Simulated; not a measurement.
## CaF2 (Fluorite, Fm-3m): top mode with the field, highest of q along x, y and z against volume, fitted and tested on a withheld row

System: CaF2 (Fluorite, Fm-3m), 2 F and 1 Ca in the cell. From the study “Phonons of CaF2 (Fluorite, Fm-3m) against volume”.

Method: DFT LDA, scalar-relativistic, plane waves, PAW; PAW set soft_1. Settings shared by all rows: cutoff 420 eV, 8×8×8 k-mesh. These are harmonic frequencies at zero temperature: anharmonic shifts, linewidths and thermal expansion are left out. The PAW files were made for PBE; the program adapts parts of them to the functional of the run, but their partial waves stay those of PBE, an approximation that was not tested in this session. Only the zone centre was solved, so an instability at another wavevector cannot show here.

Each row is one cell with its response, relaxed at fixed volume as far as symmetry leaves anything free; energies are extrapolated to zero smearing, and E0 is that at rest; shape and atoms are relaxed in each cell where symmetry leaves them free.

The table, with one value held back:

| volume (Å³/atom) | top mode with the field, highest of q along x, y and z (cm⁻¹) |
| --- | --- |
| 11.328 | 550.21 |
| 11.58 | 536.24 |
| 11.831 | 522.96 |
| 12.083 | 510.31 |
| 12.335 | 498.25 |
| 12.461 | 492.44 |
| 12.587 | ? |
| 12.838 | 475.80 |
| 13.09 | 465.34 |
| 13.342 | 455.35 |

Choose a law, fit it, and give the withheld top mode with the field, highest of q along x, y and z (volume = 12.587 Å³/atom).

**Law.** A mode with a constant Grüneisen parameter γ obeys ln ω = const − γ ln V, a straight line in u = ln(V/12.461). In symbols, ln ω = c0 + c1 u, with top mode with the field, highest of q along x, y and z in cm⁻¹.

**Fit.** Least squares on 9 rows: the means are -0.0126816 for u and 6.21431 for ln ω; the sums about the means are Sxx = 0.02474 and Sxy = -0.0286121. So c1 = Sxy/Sxx = -1.1565 and c0 = 6.21431 − c1 × (-0.0126816) = 6.19964.

| volume (Å³/atom) | u | ln ω | computed | fit | computed − fit |
| --- | --- | --- | --- | --- | --- |
| 11.328 | -0.095326 | 6.3103 | 550.21 | 549.981 | 0.229 |
| 11.58 | -0.073324 | 6.2846 | 536.24 | 536.164 | 0.076 |
| 11.831 | -0.051881 | 6.2595 | 522.96 | 523.031 | -0.071 |
| 12.083 | -0.030804 | 6.2350 | 510.31 | 510.436 | -0.126 |
| 12.335 | -0.010163 | 6.2111 | 498.25 | 498.395 | -0.145 |
| 12.461 | 0 | 6.1994 | 492.44 | 492.572 | -0.132 |
| 12.838 | 0.029806 | 6.1650 | 475.80 | 475.882 | -0.082 |
| 13.09 | 0.049245 | 6.1428 | 465.34 | 465.303 | 0.037 |
| 13.342 | 0.068313 | 6.1211 | 455.35 | 455.154 | 0.196 |

The slope gives γ = −c1 = 1.16: the frequency falls as the cell expands.

**Prediction.** At volume = 12.587 Å³/atom, u = 0.010061, the fit gives ln ω = 6.1880, so the law predicts 486.874 cm⁻¹. The computed value is 486.76 cm⁻¹, 0.114 below the prediction (under 0.1 % of it). The row lies between fitted rows, so this is an interpolation.

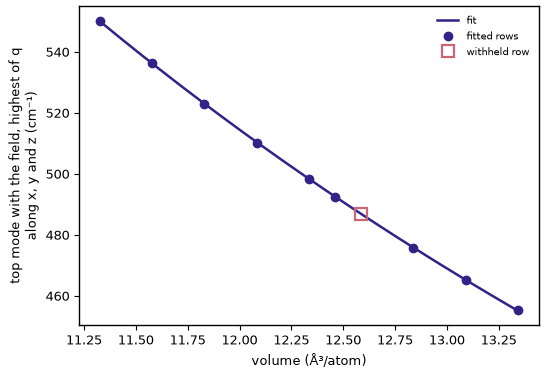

The rows, the fitted law and the withheld row.

Wall times in the study that this comes from, which may hold more runs than are used here (LDA, CaF2, 3 atoms, k-mesh 8×8×8, cutoff 420 eV), all on 4 threads of Arm Neoverse V1, shared host:

| run | runs | wall time |
| --- | --- | --- |
| cell relaxation | 2 | 1.1 to 3.4 s each |
| DFPT phonons and Raman tensors | 1 | 66 s |
| SCF | 9 | 0.48 to 0.66 s each |
| DFPT phonons | 9 | 7.1 to 8.8 s each |

[Hosts, paths, dates, database ids (printed as entryN), source tags and the programs' standing remarks are cut or masked in the printed files.]
